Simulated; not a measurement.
# C_N (0) in a 54-atom cell of AlN (F-43m), part 2 of 2

One charge state (0) of a substitutional impurity in AlN (F-43m), run in a cell of 54 host atoms with 1 N taken out and 1 C put in.

Plane-wave PAW DFT, r2SCAN; relaxation and single points of a defect supercell.

So far: Set-up; Geometry, r2SCAN.

## Step 2: Geometry, r2SCAN (continued)

Level of this step: plane-wave PAW DFT, r2SCAN; relaxation of all atoms of a defect supercell; PAW set soft_1.

Step by step:

```
step  energy less that of the first step (eV)  largest force component (eV/Å)
   1                                   0.0000                          2.1331
   2                                  -1.1685                          1.1705
   3                                  -1.2859                          1.8642
   4                                  -1.5945                          0.2576
   5                                  -1.6050                          0.0361
   6                                  -1.6054                          0.0174
   7                                  -1.6055                          0.0102
   8                                  -1.6056                          0.0114
   9                                  -1.6057                          0.0143
  10                                  -1.6059                          0.0244
  11                                  -1.6060                          0.0103
  12                                  -1.6060                          0.0103
```

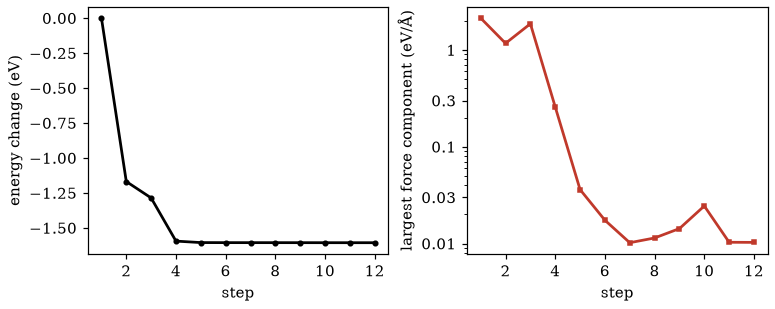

Energy and largest force along the relaxation.

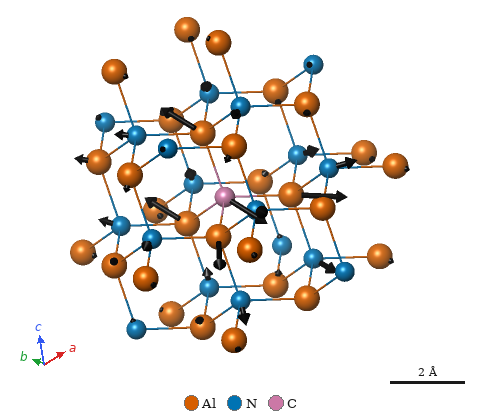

Displacements in the relaxation from the typed sites near the centre, exaggerated, the mean shift taken out; the longest in the cell stands for 0.07 Å.

The atoms that moved most (Å, from the sites as typed, ahead of the random displacement, the mean shift of all atoms taken out):

```csv
atom,dx,dy,dz,length
Al27,-0.049,-0.038,-0.039,0.074
C28,-0.073,0.000,0.003,0.073
Al45,-0.050,0.038,0.036,0.072
Al33,0.071,-0.001,-0.001,0.071
Al29,0.069,-0.001,-0.001,0.069
N40,-0.023,0.025,0.002,0.034
N44,-0.023,0.002,0.024,0.034
N22,-0.023,0.001,-0.020,0.030
```

The largest force component ends at 0.0103 eV/Å, within the tolerance of 0.02 eV/Å. The energy fell by 1.61 eV, counted from the randomly displaced start.

Neighbours of C28 at the end:

| atom | distance (Å) |
| --- | --- |
| Al45 | 1.920 |
| Al27 | 1.926 |
| Al33 | 1.976 |
| Al29 | 1.979 |
| N32 | 3.069 |
| N26 | 3.069 |
| N44 | 3.070 |
| N22 | 3.071 |
| N24 | 3.073 |
| N40 | 3.073 |
| N46 | 3.115 |
| N10 | 3.115 |

## Step 3: Single point

Defect states can disperse in a cell of this size, so the energy is taken again at a 2×2×2 shifted mesh, on the relaxed structure. This run also reports how far each state near the gap is spread, and the spin density at the nuclei.

The sampling is now a 2×2×2 shifted mesh.

q0_M1.point/input.yaml reads:

```yaml
crystal:
  checkpoint: "../q0_M1.relax.run"
  host: checkpoint
basis:
  ecutwfc: 500
  xc_grid: 2
hamiltonian:
  xc: r2scan
  pseudopotentials: { kind: paw, paw: { folder: soft_1 } }
kpoints:
  mp_grid: { grid: [2, 2, 2], shift: [0.5, 0.5, 0.5] }
magnetization:
  spin_polarized: true
  initial_magnetization: 1
  spin_locking: { lock_magnetization: hard }
scf:
  occupations: { method: fermi_dirac, width: 0.01 }
  max_iter: 80
output:
  forces: true
  eigenvalues: true
  charged_corrections:
    epsilon: 4.64
    static_epsilon: 8.51
    defect_position: [0.416667, 0.416667, 0.416667]
  eigenstates: { localisation: true }
  populations: true
  efg: {}
checkpoint:
  read: "../q0_M1.relax.run"
  write: "../q0_M1.point.run"
  compress: false
  write_wavefunctions: false
  write_every: 100000
```

The run is started by

```bash
dft run input.yaml --threads 4 --pin off --max-ram 7536MiB --backend cpu --events-out ev --progress --plain --runs-dir out
```

Numbers of over 12 decimals in the logs are rounded to 6 here.

The log of the run:

```text
[...]
crystal.checkpoint: the structure is that of <dir>, a `relax` run, at its step 12: its result, under r2scan at a charge of 0 e; 54 atoms read, 0 with a starting moment; crystal.structure_sha256 for this input is
[...]
Crystal: 54 atoms, lattice volume = 563.102 Å³
Basis set: ecut = 500 eV, 14331 PW (Γ), exchange–correlation on 144×144×144 points (8 copies of the dense FFT grid, shifted against one another)
Bands: 162, of which v1, the nominal top of the filled ones, is band 108 counted from 1 (107 counted from 0)
Symmetry: 1 space group operations
[...]
k-points: 4 of 8 (time reversal used)
[...]
Stability of the state it starts from, as read at its close in the collinear treatment: not read, because the mixer in use, unlike msr1, does not test its closes by its own steps (another_mixer); its run was given moments
Starting moments: Σ|m| = 1 μB on 54 of 54 sites; this step starts from the density that it was given
[...]
SCF iter  10: F=-24929.511095 eV  HF=-24929.511095 eV  |F-HF|=1.19e-9  |Δ(HF+E_count)|=   1.76e-8  Δρ=1.34e-6 (↑1.21e-6 ↓1.34e-6)  dr2=2.48e-8  dr2_τ=1.68e-10  dr2_m=1.80e-10  M=1.000 μB ∫|m|=1.139 μB  ethr=2.93e-11  ⟨swp⟩=3.0  Hψ=2877  notcnv=0
SCF 1 converged in 10 iterations: F = -24929.511095 eV  dr2 = 2.48e-8
[...]
this state was not tested for a lower state beside it, because the mixer in use, unlike msr1, does not test its closes by its own steps (another_mixer; see scf.mixing.algorithm and scf.lower_state_search)
SCF converged after 10 iterations
Magnetization: 1.0000 μB (108.0000 up, 107.0000 down)
Absolute magnetization: 1.1423 μB (∫|ρ↑−ρ↓|, with the PAW one-centre terms)
[...]
Per-site moments (μB) at R_I (Å): [(-5.108448227411794e-7, 0.779451), (0.00120453, 0.775874), (0.000536229, 0.771018), [... 51 left out ...]
Free energy (F): -24929.511095 eV
[...]
Internal energy: -24929.511095 eV  (E = F + TS)
E sigma→0 (E₀):  -24929.511095 eV
Fermi energy:    7.657553 (↑ 9.093834, ↓ 7.657553) eV
[...]
--- Forces (eV/Å), atoms counted from 1 ---
  atom   1  Al     0.03627308     0.04460865     0.04584775
  atom   2  N     -0.00965597    -0.04581295    -0.05343326
  [... 7 atoms left out ...]
  atom  10  N     -0.03542307    -0.03630652    -0.03176414
  [... 1 atom left out ...]
  atom  12  N     -0.03494386    -0.04826099    -0.03389737
  [... 3 atoms left out ...]
  atom  16  N     -0.04644484    -0.02524872    -0.05152807
  [... 7 atoms left out ...]
  atom  24  N      0.01459091    -0.06217382    -0.00912932
  [... 2 atoms left out ...]
  atom  27  Al     0.01815150     0.01170826     0.01937467
  atom  28  C     -0.02137250    -0.04917313    -0.05093958
  atom  29  Al    -0.00486953     0.08155717    -0.01995658
  [... 2 atoms left out ...]
  atom  32  N      0.01429815     0.00019730    -0.07089028
  atom  33  Al    -0.01478110    -0.02748481     0.09199240
  [... 11 atoms left out ...]
  atom  45  Al     0.00014694     0.07090051     0.08406399
  [... 9 atoms left out ...]
  max |Σ_I F_I| component: 3.26e-3 eV/Å
--- PAW observables at the nuclei: V_zz in 10²¹ V/m², potentials from the cell's mean, atoms counted from 1 ---
  [... 18 lines on atoms farther from the defect left out ...]
  atom  10  N  V_zz =    -0.714414   η = 0.4373   by run symmetry: allowed
            electrostatic potential = -516.693416 V   contact ρ = 1410.988120 e/Å³   contact ρ_s (e/Å³): all electrons -0.016209, valence -0.016745
  [... 2 lines on atoms farther from the defect left out ...]
  atom  12  N  V_zz =    -0.242327   η = 0.9554   by run symmetry: allowed
[...]
atom  16  N  V_zz =    -0.283295   η = 0.8343   by run symmetry: allowed
[...]
atom  24  N  V_zz =    +1.033915   η = 0.3221   by run symmetry: allowed
[...]
atom  27  Al V_zz =    -1.340203   η = 0.0194   by run symmetry: allowed
[...]
atom  28  C  V_zz =    +5.661135   η = 0.0884   by run symmetry: allowed
[...]
atom  29  Al V_zz =    +1.255877   η = 0.8812   by run symmetry: allowed
[...]
atom  32  N  V_zz =    +1.033679   η = 0.3269   by run symmetry: allowed
[...]
atom  33  Al V_zz =    +1.139151   η = 0.9988   by run symmetry: allowed
[...]
atom  45  Al V_zz =    -1.444271   η = 0.0875   by run symmetry: allowed
[...]
--- Band table (eV; the first three rows and the last of 8) ---
[...]
[... further k-points left out ...]
--- Löwdin populations: 54 sites ---
  site symbol       q [e]    m [muB]
     0     Al      1.8876    -0.0001
     1      N      6.0470     0.0017
  [... 7 atoms left out ...]
     9      N      6.0514    -0.0006
  [... 1 atom left out ...]
    11      N      6.0458     0.0193
  [... 3 atoms left out ...]
    15      N      6.0467     0.0175
  [... 7 atoms left out ...]
    23      N      6.0201     0.0739
  [... 2 atoms left out ...]
    26     Al      1.9404    -0.0158
    27      C      5.0093     0.6659
    28     Al      1.9186     0.0348
  [... 2 atoms left out ...]
    31      N      6.0198     0.0743
    32     Al      1.9199     0.0321
  [... 11 atoms left out ...]
    44     Al      1.9416    -0.0161
  [... 9 atoms left out ...]
  spilling = 0.007933 (of n_electrons = 215.000000)
```

It took 2 min on 4 threads of Arm Neoverse V1, shared host; peak memory 2.9 GiB.

Under r2SCAN at a 2×2×2 shifted mesh the largest force component on this structure is 0.10 eV/Å.

From eigenstates.tsv, first k-point; energies on the run's zero. The participation number counts the atoms that a state is spread over, of 54; bands count from 0.

```
spin  band  energy (eV)  occupation  participation  largest share on  share
down   101        6.365        1.00           28.8               N54   0.06
down   102        6.368        1.00           28.3               N10   0.06
down   103        6.554        1.00           26.5               N36   0.06
down   104        6.568        1.00           26.5               N52   0.06
down   105        7.109        1.00            4.5               C28   0.44
down   106        7.355        1.00            4.9               C28   0.41
down   107        8.305        0.00            3.9               C28   0.48
down   108       11.774        0.00           49.7               Al9   0.03
down   109       11.796        0.00           49.6              Al17   0.03
down   110       11.822        0.00           50.2              Al19   0.03
down   111       12.147        0.00           51.4               N18   0.03
  up   102        6.353        1.00           28.9               N18   0.06
  up   103        6.510        1.00           24.9               C28   0.06
  up   104        6.544        1.00           25.9               N36   0.06
  up   105        6.788        1.00           10.4               C28   0.25
  up   106        6.937        1.00            4.9               C28   0.42
  up   107        7.168        1.00            5.3               C28   0.39
  up   108       11.770        0.00           49.8               Al9   0.03
  up   109       11.792        0.00           49.5              Al17   0.03
  up   110       11.805        0.00           50.4              Al19   0.03
  up   111       12.126        0.00           51.5               N18   0.03
  up   112       12.567        0.00           50.1              Al33   0.03
```

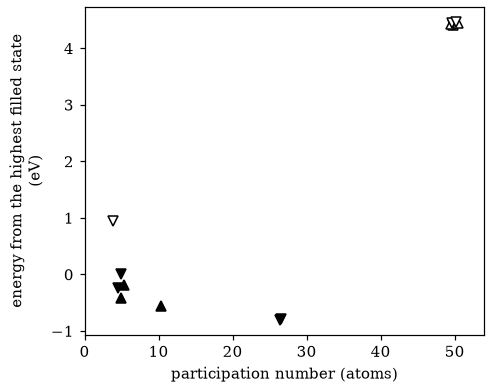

States next to the filling edge at the first k-point: energy against spread. Filled marks are occupied, open marks empty; triangles up and down are the spins.

Under r2SCAN at the first k-point of a 2×2×2 shifted mesh, the highest filled state is spin down, spread over 5 of 54 atoms, and the lowest empty one, 0.95 eV above it, is spin down, spread over 4 of 54 atoms.

Löwdin populations of the atoms near the centre, and their excess over far atoms of the same element, which can also hold differences between inequivalent host sites (the log counts sites from 0):

| atom | distance from the centre (Å) | electrons | excess |
| --- | --- | --- | --- |
| C28 | 0.07 | 5.009 | - |
| Al29 | 1.93 | 1.919 | 0.030 |
| Al33 | 1.94 | 1.920 | 0.031 |
| Al27 | 1.96 | 1.940 | 0.051 |
| Al45 | 1.97 | 1.942 | 0.053 |
| N24 | 3.07 | 6.020 | -0.027 |
| N32 | 3.07 | 6.020 | -0.027 |
| N12 | 3.10 | 6.046 | -0.001 |

The largest moments in the atoms' spheres: C28 0.38, N32 0.06, N24 0.06, N44 0.02, Al29 0.02, Al33 0.02 μB.

Contact couplings A = (2/3) μ0 ge μB gN μN ρs / (2S h), for each element's most abundant magnetic isotope:

```
atom  isotope  distance from the centre (Å)  contact spin density (e/Å³)  A (MHz)
Al29     27Al                          1.93                        0.280     48.4
Al33     27Al                          1.94                        0.260     44.8
 C28      13C                          0.07                        0.255     42.5
Al45     27Al                          1.97                       -0.184    -31.7
Al27     27Al                          1.96                       -0.178    -30.7
Al19     27Al                          4.76                       0.0850     14.7
 N32      14N                          3.07                        0.174      8.3
 N24      14N                          3.07                        0.173      8.3
Al49     27Al                          3.62                      -0.0127     -2.2
Al41     27Al                          3.61                      -0.0126     -2.2
```

From the caveats of place-levels on the r2SCAN run of this state at a 2×2×2 shifted mesh, each cut to its opening words:

- charge 0 (1 μB): flagged: stability check not made

## Step 4: What came out

```yaml
charge: 0
total_moment: 1.00 μB, locked in the input
energy_gained_in_the_first_finished_relaxation_of_this_state_as_set_up: 1.61 eV, from the randomly displaced start
largest_displacement_from_the_ideal_sites: 0.07 Å
neighbours_of_c28: Al 1.92, Al 1.93, Al 1.98, Al 1.98, N 3.07, N 3.07, N 3.07, N 3.07, N 3.07, N 3.07, N 3.12, N 3.12 Å
move_of_c28_off_its_site: 0.07 Å
highest_filled_state_at_the_first_k_point: spin down, spread over 5 of 54 atoms
lowest_empty_state_at_the_first_k_point: 0.95 eV above it, spin down, spread over 4 of 54 atoms
largest_moment_in_an_atom_s_sphere: 0.38 μB on C28
largest_contact_hyperfine_coupling: 48 MHz (27Al, Al29)
```

**Reading.** At charge 0 the cell relaxes by 1.61 eV from its start (a figure that depends in part on that start) in its first finished relaxation; after the last one (r2SCAN) atoms stand up to 0.07 Å from the ideal sites; at the first k-point the highest filled state is spread over 5 of 54 atoms and the lowest empty one lies 0.95 eV above it. place-levels (r2SCAN) holds charge 0 at 1 μB, and puts (+1/0) at 0.36 eV and (0/−1) at 1.36 eV above the valence top, with a gap of 3.92 eV. The energy fell by 1.606 eV from the randomly displaced start; against the sites as typed, Al27 ends farthest off, by 0.07 Å, once the mean shift is taken out. What this leaves open: r2SCAN makes the gap too small and tends to spread out bound carriers.

[Logs are printed without paths, hosts, clocks, repeated set-up lines and the standing remarks that a program may print on its own settings, such as how far it seeks lower states.]

[Hosts, paths, dates, database ids (printed as entryN), source tags and the programs' standing remarks are cut or masked in the printed files.]

[A defect's name tells the site on which it was built; relaxed atoms can leave that site.]

[For some hosts the program warned that the k-mesh of the response run may be too coarse for force constants and the static dielectric constant; such warnings are not shown here.]
